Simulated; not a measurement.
**Anharmonic phonons and stability of RbBr (Fm-3m)**

Aim: the vibrations and stability of RbBr with thermal and zero-point motion included.

Program: an electronic-structure code. Level of theory: DFT PBE, scalar-relativistic, plane waves, PAW; PAW set soft_1. Results are calculated unless marked as measured.

The database entry behind the starting cell differs from later determinations by our own check (about 0.5 % short), so it need not match the best structure at ambient conditions.

## Step 1: Set-up

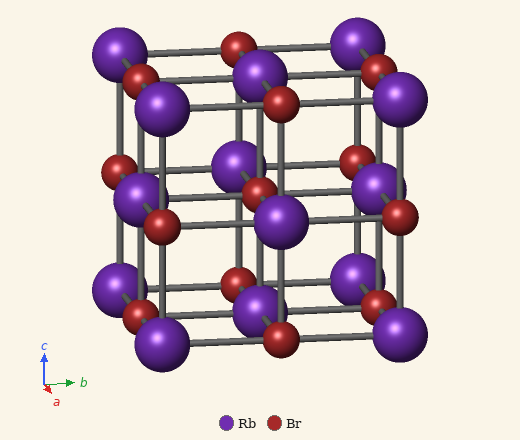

The cell as given, slightly off an axis (rubidium purple, bromine red). This picture shows the conventional cell, with its axes. Some periodic images of atoms are drawn too.

## Step 2: A first coarse run

Before spending time, one coarse run tells the gap and the pressure of the starting cell.

input.yaml

```yaml
crystal:
  lattice:
    - [0.0, 3.427, 3.427]
    - [3.427, 0.0, 3.427]
    - [3.427, 3.427, 0.0]
  atoms:
    - { symbol: Rb, position: [0.0, 0.0, 0.0] }
    - { symbol: Br, position: [0.5, 0.5, 0.5] }
kpoints:
  mp_grid: { grid: [4, 4, 4] }
hamiltonian:
  xc: pbe
  pseudopotentials: { kind: paw, paw: { folder: soft_1 } }
scf:
  occupations: { method: gaussian, width: 0.1 }
  lower_state_search: "off"
output:
  forces: true
  stress: true
  eigenvalues: true
```

Launch:

```sh
dft run input.yaml --threads 8 --pin off --max-ram 16384MiB --backend cpu --events-out ev --progress --plain --runs-dir out
```

Numbers of over 12 decimals in the logs are rounded to 6 here.

Output:

```text
Engine: dft, aarch64-unknown-linux-gnu
Pseudopotentials: kind: paw
Pseudopotential: Rb, paw, valence charge 9, recommended cutoff 420 eV (normal), soft_1/Rb.paw
Pseudopotential: Br, paw, valence charge 7, recommended cutoff 420 eV (normal), soft_1/Br.paw
Functional definition: PBE
  parameter kappa = 0.804
  parameter beta = 0.066725
  exchange = pbe_x(kappa = kappa, mu = beta*pi^2/3)
  correlation = pbe_c(beta = beta)
Crystal: 2 atoms, lattice volume = 80.496 Å³
Basis set: ecut = 420 eV, 1591 PW (Γ), exchange–correlation on 72×72×72 points (8 copies of the dense FFT grid, shifted against one another)
Bands: 12, of which v1, the nominal top of the filled ones, is band 8 counted from 1 (7 counted from 0)
Symmetry: 48 space group operations
Space group: Fm-3m (ITA 225), of the structure as read, at distance tolerance 4.3e-5 Å
k-points: 8 of 64
Non-local potential: Rb, projectors of the file, l = 0: 3, l = 1: 2, l = 2: 2
Non-local potential: Br, projectors of the file, l = 0: 2, l = 1: 2, l = 2: 2
PAW form: soft (Blöchl's): semilocal exchange-correlation on the pseudo side does not see the compensation charge
PAW one-centre angular grid: Rb, 110 points (default); XC on 64 Gauss nodes
PAW one-centre angular grid: Br, 110 points (default); XC on 64 Gauss nodes
Initial density: superposition of atomic densities (chi_scale 0.1, normalization cell, long waves kept (reshape's long-wave potential 0.00 eV rms))
Initial wavefunctions: pseudopotential atomic-orbital guess
Functional: x = pbe(κ = 0.804, μ = 0.219515), c = pbe(β = 0.066725)
SCF iter   1: F=—  HF=-6054.613129 eV  |F-HF|=—  |Δ(HF+E_count)|=         —  Δρ=2.88e-2  dr2=1.30e0  ethr=3.10e-3  ⟨swp⟩=7.0  Hψ=623  notcnv=0
preconditioner: auto → none  [insulator: Δε(μ)=3.323 eV  Ē_g=13.280 eV  σ=0.100 eV  W_gap=1.00  n_scr=14 (ndim 8)  ℏωp=15.5 eV  f_vac=0.000  D(μ)=0.00/eV (n_scr^D=0)  ε∞_Penn≈2.4]
SCF iter   2: F=—  HF=-6054.080742 eV  |F-HF|=—  |Δ(HF+E_count)|=   5.32e-1  Δρ=7.32e-3  dr2=6.92e-2  ethr=3.10e-3  ⟨swp⟩=3.0  Hψ=284  notcnv=0
SCF iter   3: F=—  HF=-6054.077517 eV  |F-HF|=—  |Δ(HF+E_count)|=   3.23e-3  Δρ=3.36e-3  dr2=9.70e-3  ethr=4.32e-4  ⟨swp⟩=2.0  Hψ=152  notcnv=0
SCF iter   4: F=—  HF=-6054.083434 eV  |F-HF|=—  |Δ(HF+E_count)|=   5.92e-3  Δρ=9.78e-4  dr2=1.18e-3  ethr=6.06e-5  ⟨swp⟩=2.1  Hψ=149  notcnv=0
SCF iter   5: F=—  HF=-6054.084292 eV  |F-HF|=—  |Δ(HF+E_count)|=   8.57e-4  Δρ=1.24e-4  dr2=1.82e-5  ethr=7.40e-6  ⟨swp⟩=2.2  Hψ=157  notcnv=0
SCF iter   6: F=—  HF=-6054.084342 eV  |F-HF|=—  |Δ(HF+E_count)|=   4.99e-5  Δρ=1.22e-5  dr2=1.67e-7  ethr=1.14e-7  ⟨swp⟩=2.0  Hψ=158  notcnv=0
SCF iter   7: F=-6054.084342 eV  HF=-6054.084342 eV  |F-HF|=1.33e-9  |Δ(HF+E_count)|=   1.10e-8  Δρ=1.20e-6  dr2=1.34e-9  ethr=6.25e-10  ⟨swp⟩=7.5  Hψ=579  notcnv=0
SCF 1 converged in 7 iterations: F = -6054.084342 eV  dr2 = 1.34e-9
  greatest PAW one-centre occupation: 0.973 electrons in one spin orbital (limit 2), on the Rb atom at site 0 (counted from 0), in its partial waves of l = 0
SCF converged after 7 iterations
Free energy (F): -6054.084342 eV
Harris-Foulkes:  -6054.084342 eV  (|F-HF|=1.33e-9)
Internal energy: -6054.084342 eV  (E = F + TS)
E sigma→0 (E₀):  -6054.084342 eV
Fermi energy:    3.429609 eV
--- Per-component energies (eV) ---
  E_band       = -106.745132
  E_kinetic    = 314.000878
  E_local      = -782.297372  (includes V_loc(G=0)·N_el)
  E_nonlocal   = 238.888604
  E_hartree    = 203.878173
  E_xc         = -322.289361
  E_vxc        = -239.748378  (∫ρ·V_xc dr)
  E_paw        = -4935.925797  (= ΣΔE_a)
  E_vpaw       = -45.345257  (= ΣTr[D̂ρ^β])
  E_aug_tail   = -0.000018  (compensation charges beyond the density's cutoff)
  E_ewald      = -770.339449
  E_smearing   = -0.000000  (= −TS)
  E_closure    = 0.000000  (closes the sum)
  Σ components = -6054.084342   (vs F -6054.084342, Δ=0.00e0)
--- Forces (eV/Å), atoms counted from 1 ---
  atom   1  Rb    -0.00000000     0.00000000    -0.00000000
  atom   2  Br     0.00000000    -0.00000000    -0.00000000
  max |Σ_I F_I| component: 3.75e-30 eV/Å
--- Stress (GPa, compression-positive) ---
        1.004093      -0.000000       0.000000
       -0.000000       1.004093      -0.000000
       -0.000000       0.000000       1.004093
  P = ⅓ Tr σ = 1.0041 GPa (10.041 kbar)
--- Band table (eV; the first three rows and the last of 8) ---
  k-point 0: bands = [... 4 lower, -7.2439, 1.2462, 1.2462, 1.2462, 5.6105, 8.5286, 8.5286, 8.5286]
  k-point 1: bands = [... 4 lower, -7.2198, 0.6863, 1.0615, 1.0615, 6.8793, 8.3957, 9.2494, 9.2494]
  k-point 2: bands = [... 4 lower, -7.1960, 0.2589, 0.8921, 0.8921, 8.0609, 8.9660, 10.7362, 10.7362]
  k-point 7: bands = [... 4 lower, -7.2253, 0.7544, 0.8994, 0.8994, 8.3290, 8.3290, 9.5121, 9.8656]
```

Elapsed: 0.29 s, on 8 threads of Arm Neoverse V1, shared host; peak memory 0.32 GiB.

In the SCF lines HF is the Harris–Foulkes energy and dr2 the Hartree energy of the density residual, in eV; the loop may stop once dr2 is under the threshold and the program's other checks hold. Hψ counts applications of the Hamiltonian.

A gap read on the k-mesh alone can miss the band edges.

This step gave:

```
pressure          : 1.004 GPa
gap on the k-mesh : 4.364 eV
volume per atom   : 40.25 Å³/atom
```

The start is under 1.0 GPa at this level and looks like an insulator or semiconductor on this mesh.

## Step 3: Relaxation

The vibrations must be taken about the equilibrium of this functional, not about the starting cell, so the structure is relaxed.

input.yaml, the sections that differ from step 2:

```yaml
kpoints:
  mp_grid: { grid: [6, 6, 6] }
scf:
  occupations: { method: gaussian, width: 0.02 }
  lower_state_search: "off"
output:
  forces: true
  stress: true
  eigenvalues: true
  write_density: true
  write_potential: true
  elf: true
  volumetric_format: npy
relax:
  adjacent_minimum: "off"
  f_tol: 0.005
  max_steps: 80
  cell: { stress_tol: 0.05 }
# crystal, hamiltonian: as in step 2
```

Output:

```text
[...]
Crystal: 2 atoms, lattice volume = 80.496 Å³
Basis set: ecut = 420 eV, 1591 PW (Γ), exchange–correlation on 72×72×72 points (8 copies of the dense FFT grid, shifted against one another)
Bands: 12, of which v1, the nominal top of the filled ones, is band 8 counted from 1 (7 counted from 0)
Symmetry: 48 space group operations
[...]
k-points: 16 of 216
[...]
SCF iter   1: F=—  HF=-6054.613791 eV  |F-HF|=—  |Δ(HF+E_count)|=         —  Δρ=2.89e-2  dr2=1.31e0  ethr=3.10e-3  ⟨swp⟩=7.9  Hψ=1340  notcnv=0
[...]
SCF iter   7: F=-6054.084585 eV  HF=-6054.084585 eV  |F-HF|=4.76e-10  |Δ(HF+E_count)|=   4.51e-8  Δρ=1.29e-6  dr2=1.62e-9  ethr=6.25e-10  ⟨swp⟩=11.6  Hψ=1576  notcnv=0
SCF 1 converged in 7 iterations: F = -6054.084585 eV  dr2 = 1.62e-9
[...]
relax step   1: F+E_penalty+E_count = -6054.08458497 eV  Δ(F+E_penalty+E_count) = +0.000e0 eV  max|allowed force component| = 1.201e-29 eV/Å  Δτ_max = 0.0000 Å  P = +1.002 GPa  Ω = 80.496 Å³  (7 SCF iters, dr2 threshold 1.00e-7 eV, accepted)
Crystal: 2 atoms, lattice volume = 83.081 Å³
Basis set: ecut = 420 eV, 1639 PW (Γ), exchange–correlation on 72×72×72 points (8 copies of the dense FFT grid, shifted against one another)
[...]
iter 1 solved again at ethr=4.51e-6 eV; its pass at ethr=3.10e-3 eV (dr2=7.22e-4 eV) is discarded
[...]
SCF iter   5: F=-6054.096655 eV  HF=-6054.096655 eV  |F-HF|=2.86e-8  |Δ(HF+E_count)|=   3.01e-7  Δρ=3.54e-6  dr2=1.07e-8  ethr=1.25e-9  ⟨swp⟩=10.8  Hψ=1555  notcnv=0
SCF 2 converged in 5 iterations: F = -6054.096655 eV  dr2 = 1.07e-8
relax step   2: F+E_penalty+E_count = -6054.09665488 eV  Δ(F+E_penalty+E_count) = -1.207e-2 eV  max|allowed force component| = 1.381e-30 eV/Å  Δτ_max = 0.0000 Å  P = +0.514 GPa  Ω = 83.081 Å³  energy of the carried Pulay correction = -4.067e-5 eV  (5 SCF iters, dr2 threshold 2.00e-7 eV, accepted)
Crystal: 2 atoms, lattice volume = 85.983 Å³
Basis set: ecut = 420 eV, 1687 PW (Γ), exchange–correlation on 72×72×72 points (8 copies of the dense FFT grid, shifted against one another)
[...]
SCF iter   5: F=-6054.101666 eV  HF=-6054.101666 eV  |F-HF|=3.81e-8  |Δ(HF+E_count)|=   4.43e-7  Δρ=3.93e-6  dr2=1.43e-8  ethr=1.25e-9  ⟨swp⟩=11.1  Hψ=1547  notcnv=0
SCF 3 converged in 5 iterations: F = -6054.101666 eV  dr2 = 1.43e-8
relax step   3: F+E_penalty+E_count = -6054.10166603 eV  Δ(F+E_penalty+E_count) = -5.011e-3 eV  max|allowed force component| = 2.988e-29 eV/Å  Δτ_max = 0.0000 Å  P = +0.059 GPa  Ω = 85.983 Å³  energy of the carried Pulay correction = -8.484e-5 eV  (5 SCF iters, dr2 threshold 2.00e-7 eV, accepted)
[...]
relax step   4: F+E_penalty+E_count = -6054.10173828 eV  Δ(F+E_penalty+E_count) = -7.225e-5 eV  max|allowed force component| = 5.292e-30 eV/Å  Δτ_max = 0.0000 Å  P = +0.004 GPa  Ω = 86.377 Å³  energy of the carried Pulay correction = -9.072e-5 eV  (4 SCF iters, dr2 threshold 8.81e-9 eV, accepted)
[...]
SCF iter   1: F=—  HF=-6054.101818 eV  |F-HF|=—  |Δ(HF+E_count)|=         —  Δρ=2.96e-5  dr2=7.51e-8  ethr=2.60e-6  ⟨swp⟩=3.5  Hψ=1859  notcnv=0
eigensolver tolerance schedule: the retry pair's looser diagonalisation over-reported the residual by 5541.20 of it (diagonalisation noise at an unbounded share of the residual, at the tolerance the schedule requests for it); recorded, not acted on — ethr = c·dr2/N_el stays at c = 1.0e-1
[...]
SCF iter   2: F=—  HF=-6054.101830 eV  |F-HF|=—  |Δ(HF+E_count)|=   1.25e-5  Δρ=1.52e-5  dr2=1.86e-8  ethr=4.69e-10  ⟨swp⟩=3.2  Hψ=420  notcnv=0
[...]
SCF iter   6: F=-6054.101833 eV  HF=-6054.101833 eV  |F-HF|=0.00e0  |Δ(HF+E_count)|=  4.55e-11  Δρ=1.54e-8  dr2=1.63e-13  ethr=1.00e-12  ⟨swp⟩=5.9  Hψ=816  notcnv=0
SCF 5 converged in 6 iterations: F = -6054.101833 eV  dr2 = 1.63e-13
relax step   5: F+E_penalty+E_count = -6054.10183332 eV  Δ(F+E_penalty+E_count) = -9.504e-5 eV  max|allowed force component| = 5.078e-30 eV/Å  Δτ_max = 0.0000 Å  P = +0.005 GPa  Ω = 86.377 Å³  stress off target by 5.00e-3 GPa  SCF on the basis re-selected at this cell (its energy is not comparable with the rows above)  (6 SCF iters)
basis re-selected at this cell: Δ(F+E_penalty+E_count) = -9.504e-5 eV, ΔP = +0.001 GPa vs the last step (what re-selecting the basis moved, of the pressure what is left beyond the Pulay correction that the steps carried, after the strain that the cell walked since its last selection, with what the two solves' SCF thresholds leave and, on support functions, any second-order correction that the steps lacked; it is no m [...]
SCF converged after 6 iterations
Free energy (F): -6054.101833 eV
[...]
Internal energy: -6054.101833 eV  (E = F + TS)
E sigma→0 (E₀):  -6054.101833 eV
Fermi energy:    2.884697 eV
[...]
--- Stress (GPa, compression-positive) ---
        0.004996      -0.000000      -0.000000
       -0.000000       0.004996       0.000000
       -0.000000       0.000000       0.004996
  P = ⅓ Tr σ = 0.0050 GPa (0.050 kbar)
--- Band table (eV; the first three rows and the last of 16) ---
  k-point 0: bands = [... 4 lower, -7.8491, 0.7891, 0.7891, 0.7891, 4.9802, 8.0435, 8.0435, 8.0435]
  k-point 1: bands = [... 4 lower, -7.8414, 0.5224, 0.7108, 0.7108, 5.5741, 7.8995, 8.3487, 8.3487]
  k-point 2: bands = [... 4 lower, -7.8263, 0.0960, 0.5632, 0.5632, 6.7914, 7.9630, 9.1956, 9.1956]
  k-point 15: bands = [... 4 lower, -7.8543, 0.3943, 0.4290, 0.5406, 7.0963, 8.3585, 8.5967, 9.4511]
--- Relaxed structure (4 steps of the walk, 4 accepted, 1 SCFs on fresh bases) ---
  F+E_penalty+E_count = -6054.10183332 eV   max|allowed force component| = 5.078e-30 eV/Å   (the final SCF, on the basis selected at the relaxed cell)
  cell:  # Å, volume = 86.3774 Å³
    - [0, 3.508515, 3.508515]
    - [3.508515, 0, 3.508515]
    - [3.508515, 3.508515, 0]
  atoms:
    - { symbol: Rb, position: [0, 0, 0] }
    - { symbol: Br, position: [0.5, 0.5, 0.5] }
```

Run time: 1.5 s. Hardware: 8 threads; peak memory 0.38 GiB.

Step by step:

| step | energy less that of the first step (eV) | largest force component (eV/Å) | pressure (GPa) | volume (Å³) |
| --- | --- | --- | --- | --- |
| 1 | 0.0000 | 0.0000 | 1.00 | 80.50 |
| 2 | -0.0121 | 0.0000 | 0.51 | 83.08 |
| 3 | -0.0171 | 0.0000 | 0.06 | 85.98 |
| 4 | -0.0172 | 0.0000 | 0.00 | 86.38 |
| 5* | -0.0172 | 0.0000 | 0.00 | 86.38 |

Relaxation steps marked * repeat the geometry before them on a plane-wave basis chosen anew for their cell, so energy and pressure can jump there.

Forces are held to the 48 operations that the run works with; a distortion that breaks them can't arise in this run.

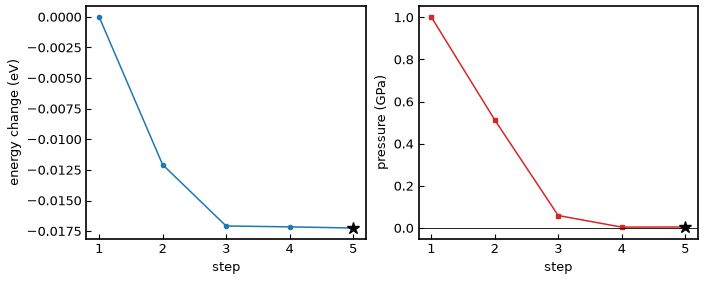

Energy and pressure along the relaxation. Stars mark steps on a basis chosen anew.

| conventional cell, symmetrised | before | after | change |
| --- | --- | --- | --- |
| a (Å) | 6.854 | 7.017 | +2.4 % |
| b (Å) | 6.854 | 7.017 | +2.4 % |
| c (Å) | 6.854 | 7.017 | +2.4 % |
| volume (Å³/atom) | 40.25 | 43.19 | +7.3 % |

Final coordinates:

```xyz
2
Lattice="0.0000 3.5085 3.5085 3.5085 0.0000 3.5085 3.5085 3.5085 0.0000" Properties=species:S:1:pos:R:3 pbc="T T T"
Rb    0.0000    0.0000    0.0000
Br    3.5085    3.5085    3.5085
```

This step gave:

```yaml
pressure: 0.004996 GPa
gap_on_the_k_mesh: 4.191 eV
volume_per_atom: 43.19 Å³/atom
```

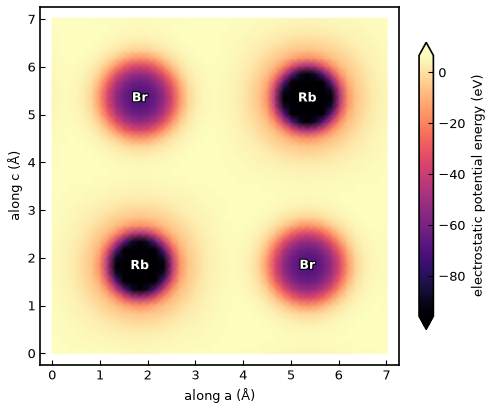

Electrostatic potential energy in the ac plane of the conventional cell at fractional y = 0.000, with atoms of Rb and Br within 0.2 Å of it. With pseudopotentials it is smooth inside the atoms' cores, unlike the true potential. The map starts off the cell's origin, so that atoms lie inside it.

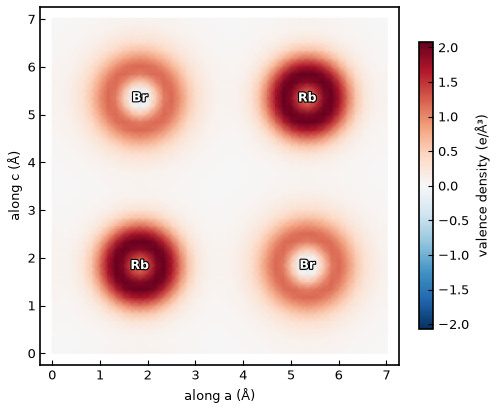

Valence density in the ac plane of the conventional cell at fractional y = 0.000, with atoms of Rb and Br within 0.2 Å of it. It is the smooth field of the valence electrons, not physical close to the nuclei. The map starts off the cell's origin, so that atoms lie inside it.

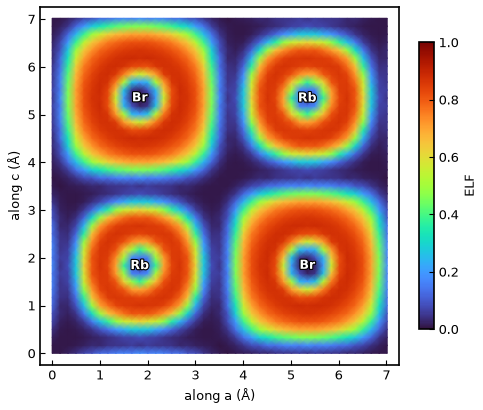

ELF in the ac plane of the conventional cell at fractional y = 0.000, with atoms of Rb and Br within 0.2 Å of it. It is the smooth field of the valence electrons, not physical close to the nuclei. The map starts off the cell's origin, so that atoms lie inside it.

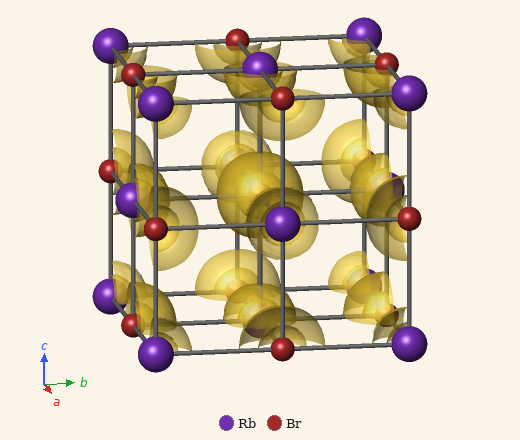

Surface of ELF = 0.81.

The relaxation ends with a pressure of 0.00 GPa.

## Step 4: Relaxing to small residual forces and stress

The relaxation is repeated with tighter thresholds on force and stress, since phonons are sensitive to what is left; a change of mesh or smearing in the input moves the cell too.

input.yaml, the sections that differ from step 3:

```yaml
crystal:
  lattice:
    - [0.0, 3.5085153886, 3.5085153886]
    - [3.5085153886, 0.0, 3.5085153886]
    - [3.5085153886, 3.5085153886, 0.0]
  atoms:
    - { symbol: Rb, position: [0.0, 0.0, 0.0] }
    - { symbol: Br, position: [0.5, 0.5, 0.5] }
scf:
  occupations: { method: fixed }
  lower_state_search: "off"
output:
  forces: true
  stress: true
  eigenvalues: true
relax:
  adjacent_minimum: "off"
  f_tol: 0.001
  max_steps: 60
  cell: { stress_tol: 0.01 }
# kpoints, hamiltonian: as in step 3
```

Output:

```text
[...]
Crystal: 2 atoms, lattice volume = 86.377 Å³
Basis set: ecut = 420 eV, 1687 PW (Γ), exchange–correlation on 72×72×72 points (8 copies of the dense FFT grid, shifted against one another)
Bands: 12, of which v1, the nominal top of the filled ones, is band 8 counted from 1 (7 counted from 0)
Symmetry: 48 space group operations
[...]
k-points: 16 of 216
[...]
k-point 15: bands = [... 4 lower, -7.8543, 0.3943, 0.4290, 0.5406, 7.0963, 8.3585, 8.5967, 9.4511]
--- Relaxed structure (1 steps of the walk, 1 accepted, 1 SCFs on fresh bases) ---
[...]
cell:  # Å, volume = 86.3774 Å³
    - [0.0, 3.5085153886, 3.5085153886]
    - [3.5085153886, 0.0, 3.5085153886]
    - [3.5085153886, 3.5085153886, 0.0]
  atoms:
    - { symbol: Rb, position: [0.0, 0.0, 0.0] }
    - { symbol: Br, position: [0.500000, 0.500000, 0.500000] }
[key lines of the parts left out:]
SCF converged after 7 iterations
Free energy (F): -6054.101833 eV
Fermi energy:    0.789068 eV
P = ⅓ Tr σ = 0.0050 GPa (0.050 kbar)
```

The job ended after 0.68 s (8 threads; peak memory 0.36 GiB).

Little changed from the start: no atom moved by 0.005 Å and no cell edge by 0.1 %.

The residual pressure is 0.0050 GPa, small enough for phonons.

## Step 5: A faulty attempt

This input was changed on purpose, to see how the program answers.

input.yaml, the sections that differ from step 4:

```yaml
kpoints:
  mp_grid: { grid: [4, 4, 4] }
scf:
  occupations: { method: fixed }
  lower_state_search: "off"
  max_iter: 50
output:
  eigenvalues: true
phonons:
  supercell: [2, 2, 2]
  dielectric: false
  self_consistent: { temperatures: [-100] }
# crystal, hamiltonian: as in step 4
# relax: removed
```

Output:

```text
Error: invalid value for `phonons.self_consistent.temperatures`: every temperature must be finite and ≥ 0; got -100 K
```

Wall time 0.03 s (8 threads); peak memory 0.032 GiB.

The program refused the input before any cycle.

The program's message: “Error: invalid value for `phonons.self_consistent.temperatures`: every temperature must be finite and ≥ 0; got -100 K”

The fault put into the input: a negative temperature.

(Continued in part 2 of 3.)

[Logs are printed without paths, hosts, clocks, repeated set-up lines and the standing remarks that a program may print on its own settings, such as how far it seeks lower states.]

[Hosts, paths, dates, database ids (printed as entryN), source tags and the programs' standing remarks are cut or masked in the printed files.]

[A step with changed settings may run another functional than the one named; its input shows which.]
